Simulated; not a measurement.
Single-point calculation, with input and output: Si

The run: single-point calculation of Si (P6₃/mmc, 8 atoms in the cell). Method and program: DFT PBE, scalar-relativistic, plane waves, PAW, no spin polarisation.

The structure was made by a generator, so it may or may not be a known phase. Figures and captions count atoms from 1; the log counts them from 0 in places.

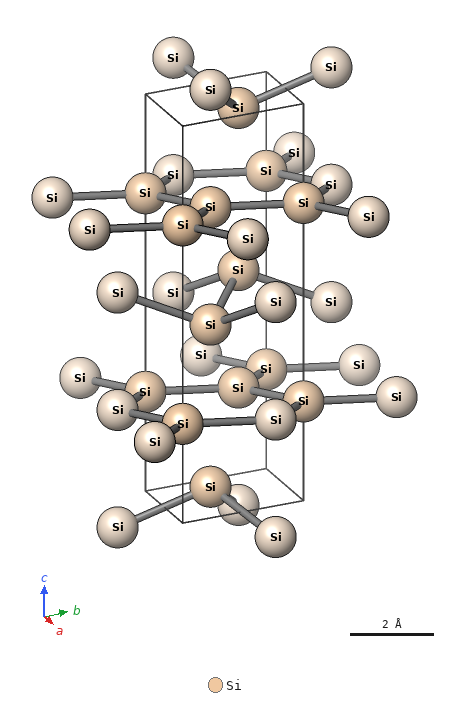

**Figure 1.** The structure (ball-and-stick view of the cell of the calculation, seen slightly off an axis; neighbours outside the cell are drawn fainter). Near neighbours in the crystal (not all of them lie inside the picture): Si has 3 Si at 2.31 to 2.47 Å.

### The input
```yaml
crystal:
  lattice:
    - [3.994294967, 0.0, 0.0]
    - [-1.9971474835, 3.4591609116, 0.0]
    - [0.0, 0.0, 9.7883456067]
  atoms:
    - { symbol: Si, position: [0.0, 0.0, 0.25] }
    - { symbol: Si, position: [0.0, 0.0, 0.75] }
    - { symbol: Si, position: [0.3333333333, 0.6666666667, 0.5457698276] }
    - { symbol: Si, position: [0.6666666667, 0.3333333333, 0.0457698276] }
    - { symbol: Si, position: [0.6666666667, 0.3333333333, 0.4542301724] }
    - { symbol: Si, position: [0.3333333333, 0.6666666667, 0.9542301724] }
    - { symbol: Si, position: [0.3333333333, 0.6666666667, 0.25] }
    - { symbol: Si, position: [0.6666666667, 0.3333333333, 0.75] }
basis:
  ecutwfc: 420
kpoints:
  mp_grid: { grid: [6, 6, 2] }
hamiltonian:
  xc: pbe
scf:
  occupations: { method: gaussian, width: 0.2 }
  lower_state_search: "off"
output:
  forces: true
  stress: true
  eigenvalues: true
```

Hardware: 1 thread of Arm Neoverse V2, 24 GiB of memory available, shared host.

Launched with:
```bash
dft run input.yaml --threads 1 --pin off --max-ram 2560MiB --backend cpu --events-out ev --progress --plain --runs-dir out
```

### Log
```
Engine: dft, aarch64-unknown-linux-gnu
Pseudopotentials: kind: paw
Pseudopotential: Si, paw, valence charge 4, recommended cutoff 420 eV (normal), Si.paw
Functional definition: PBE
  parameter kappa = 0.804
  parameter beta = 0.06672455060314922
  exchange = pbe_x(kappa = kappa, mu = beta*pi^2/3)
  correlation = pbe_c(beta = beta)
Crystal: 8 atoms, lattice volume = 135.245 Å³
Basis set: ecut = 420 eV, 2649 PW (Γ), exchange–correlation on 54×54×144 points (8 copies of the dense FFT grid, shifted against one another)
Bands: 24, of which v1, the nominal top of the filled ones, is band 16 counted from 1 (15 counted from 0)
Symmetry: 24 space group operations
Space group: P63/mmc (ITA 194), of the structure as read, at distance tolerance 5.1e-5 Å
k-points: 14 of 72
Non-local potential: Si, projectors of the file, l = 0: 2, l = 1: 2, l = 2: 2
PAW form: soft (Blöchl's): semilocal exchange-correlation on the pseudo side does not see the compensation charge
PAW one-centre angular grid: Si, 110 points (default); XC on 64 Gauss nodes
Initial density: superposition of atomic densities (neutral atoms: chi_scale 0, normalization atom), corrected by the library's trained network
Initial wavefunctions: pseudopotential atomic-orbital guess
Functional: x = pbe(κ = 0.804, μ = 0.2195149727645171), c = pbe(β = 0.06672455060314922)
SCF iter   1: F=—  HF=-5082.063184 eV  |F-HF|=—  |Δ(HF+E_count)|=         —  Δρ=4.31e-3  dr2=3.21e-2  ethr=1.77e-3  ⟨swp⟩=6.7  Hψ=1854  notcnv=0
preconditioner: auto → Kerker (q_TF=auto, 2.146 Å⁻¹)  [metal: Δε(μ)=0.073 eV  Ē_g=7.525 eV  σ=0.200 eV  W_gap=0.20  n_scr=24 (ndim 8)  ℏωp=18.1 eV  f_vac=0.000  D(μ)=4.69/eV (n_scr^D=36)]
SCF iter   2: F=—  HF=-5082.058728 eV  |F-HF|=—  |Δ(HF+E_count)|=   4.46e-3  Δρ=2.46e-3  dr2=1.12e-2  ethr=1.00e-4  ⟨swp⟩=1.0  Hψ=448  notcnv=0
SCF iter   3: F=—  HF=-5082.056092 eV  |F-HF|=—  |Δ(HF+E_count)|=   2.64e-3  Δρ=2.83e-4  dr2=1.61e-4  ethr=3.51e-5  ⟨swp⟩=2.6  Hψ=536  notcnv=0
SCF iter   4: F=—  HF=-5082.056105 eV  |F-HF|=—  |Δ(HF+E_count)|=   1.29e-5  Δρ=9.97e-5  dr2=2.24e-5  ethr=5.03e-7  ⟨swp⟩=2.0  Hψ=527  notcnv=0
SCF iter   5: F=—  HF=-5082.056157 eV  |F-HF|=—  |Δ(HF+E_count)|=   5.14e-5  Δρ=2.08e-5  dr2=1.14e-6  ethr=7.01e-8  ⟨swp⟩=2.6  Hψ=544  notcnv=0
SCF iter   6: F=-5082.056157 eV  HF=-5082.056157 eV  |F-HF|=7.55e-10  |Δ(HF+E_count)|=   1.80e-7  Δρ=5.02e-6  dr2=5.03e-8  ethr=3.13e-10  ⟨swp⟩=9.2  Hψ=1674  notcnv=0
SCF 1 converged in 6 iterations: F = -5082.056157 eV  dr2 = 5.03e-8
  greatest PAW one-centre occupation: 0.671 electrons in one spin orbital (limit 2), on the Si atom at site 7 (counted from 0), in its partial waves of l = 0
```

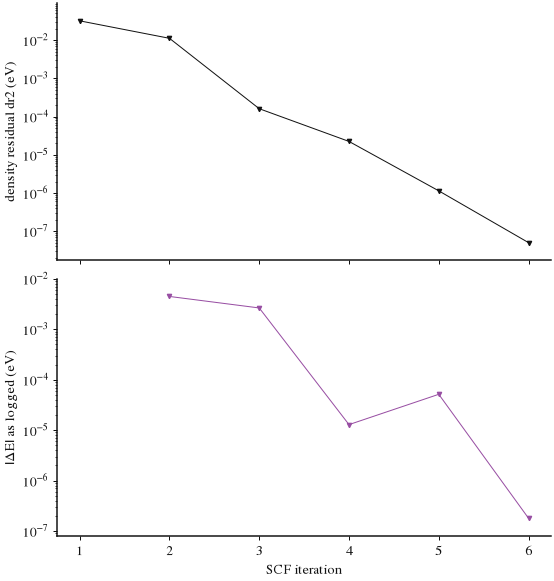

**Figure 2.** Convergence of the self-consistent field: density residual dr2 and size of the energy change against the SCF iteration. The residual falls at every step.

```
SCF converged after 6 iterations
Free energy (F): -5082.056157 eV
Harris-Foulkes:  -5082.056157 eV  (|F-HF|=7.55e-10)
Internal energy: -5081.962206 eV  (E = F + TS)
E sigma→0 (E₀):  -5082.009182 eV
Entropy (-TS):   -0.093951 eV (-11.744 meV/atom)
Fermi energy:    8.400879 eV
--- Per-component energies (eV) ---
  E_band       = 100.485378
  E_kinetic    = 320.961179
  E_local      = -80.333090  (includes V_loc(G=0)·N_el)
  E_nonlocal   = 205.731026
  E_hartree    = 23.275559
  E_xc         = -443.115626
  E_vxc        = -375.941703  (∫ρ·V_xc dr)
  E_paw        = -4098.657559  (= ΣΔE_a)
  E_vpaw       = -16.482494  (= ΣTr[D̂ρ^β])
  E_aug_tail   = 0.000055  (compensation charges beyond the density's cutoff)
  E_ewald      = -1009.823750
  E_smearing   = -0.093951  (= −TS)
  E_closure    = -0.000000  (closes the sum)
  Σ components = -5082.056157   (vs F -5082.056157, Δ=0.00e0)
--- Forces (eV/Å), atoms counted from 1 ---
  atom   1  Si    -0.00000000     0.00000000     0.00000000
  atom   2  Si     0.00000000    -0.00000000    -0.00000000
  atom   3  Si     0.00000000     0.00000000    -0.09812779
  atom   4  Si    -0.00000000    -0.00000000    -0.09812779
  atom   5  Si    -0.00000000    -0.00000000     0.09812779
  atom   6  Si    -0.00000000     0.00000000     0.09812779
  atom   7  Si     0.00000000    -0.00000000     0.00000000
  atom   8  Si    -0.00000000     0.00000000    -0.00000000
  max |Σ_I F_I| component: 4.16e-17 eV/Å
--- Stress (GPa, compression-positive) ---
        0.252546       0.000000      -0.000000
        0.000000       0.252546       0.000000
       -0.000000       0.000000       1.063051
  P = ⅓ Tr σ = 0.5227 GPa (5.227 kbar)
--- Band table (eV; the first three rows and the last of 14) ---
  k-point 0: bands = ["-4.7263", "-3.6528", "-2.8109", "0.2580", "2.1459", "5.9132", "5.9132", "6.0880", "6.0880", "6.9267", "7.0901", "7.0901", "7.2863", "7.2863", "7.7397", "7.8692", "8.2660", "8.2766", "8.7381", "8.7381", "10.3111", "10.4663", "10.4663", "10.6776"]
  k-point 1: bands = ["-4.3810", "-4.3810", "-1.4210", "-1.4210", "4.4108", "4.4108", "6.0202", "6.0202", "6.0202", "6.0202", "7.0794", "7.0794", "7.0794", "7.0794", "7.4983", "7.4983", "9.0810", "9.0810", "9.6877", "9.6877", "9.6877", "9.6877", "10.6401", "10.6401"]
  k-point 2: bands = ["-4.4014", "-3.3322", "-2.5003", "0.4940", "2.4635", "3.3877", "4.1408", "4.9150", "4.9340", "5.5821", "5.6414", "6.7231", "7.4081", "7.7573", "7.8233", "8.2241", "9.2515", "9.4772", "9.7809", "9.8661", "9.9597", "10.9679", "11.1284", "11.4368"]
  k-point 13: bands = ["-1.0966", "-1.0966", "-0.3707", "-0.3707", "-0.2485", "-0.2485", "1.6818", "1.6818", "2.9558", "2.9558", "4.0665", "4.0665", "7.8089", "7.8089", "8.0586", "8.0586", "8.8824", "8.8824", "11.0946", "11.0946", "11.7434", "11.7434", "12.2682", "12.2682"]
```

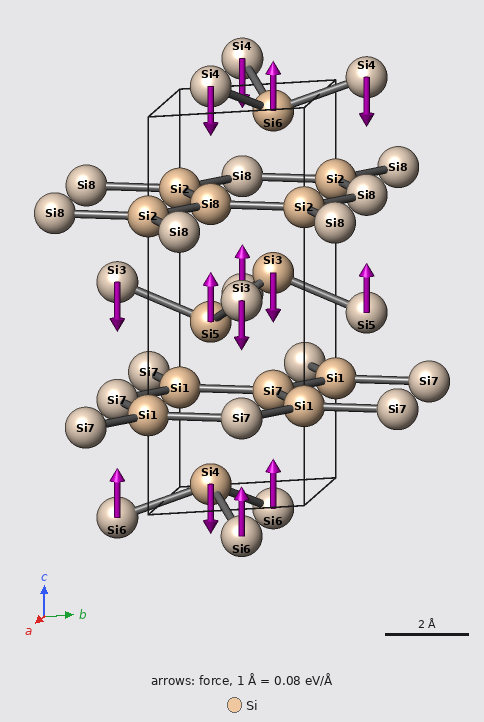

**Figure 3.** Forces on the atoms as pink arrows (ball-and-stick view of the cell of the calculation, seen slightly off an axis; neighbours outside the cell are drawn fainter; atoms are numbered from 1 in the order of the input). The largest act on Si3, Si4, Si5, Si6 (0.10 eV/Å). The geometry is not a stationary point of this energy.

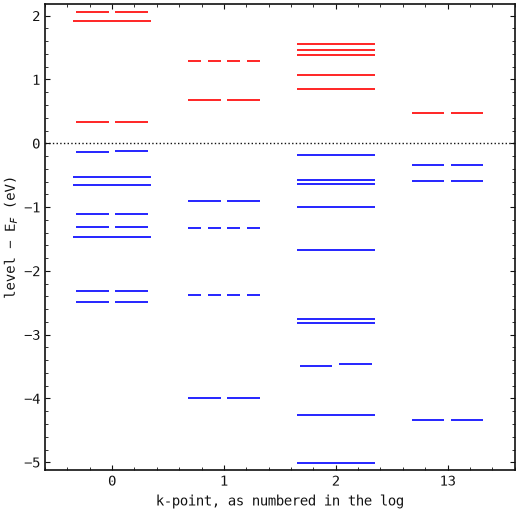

**Figure 4.** Kohn–Sham levels near the Fermi level (dotted) at the few k-points that the log prints; levels within 0.02 eV of each other stand side by side. The system is metallic on the full mesh.

### Results in brief

| quantity | value |
| --- | --- |
| outcome | converged |
| space group (tolerance 0.01 Å) | P6₃/mmc (194) |
| electrons treated | 32 |
| free energy | −5082.0562 eV |
| Fermi energy | 8.401 eV |
| gap on the k-point mesh | none (metallic) |
| pressure | 0.52 GPa |
| largest force (length of the vector) | 0.098 eV/Å |
| wall time | 2.3 s |
| peak memory | 0.34 GiB |
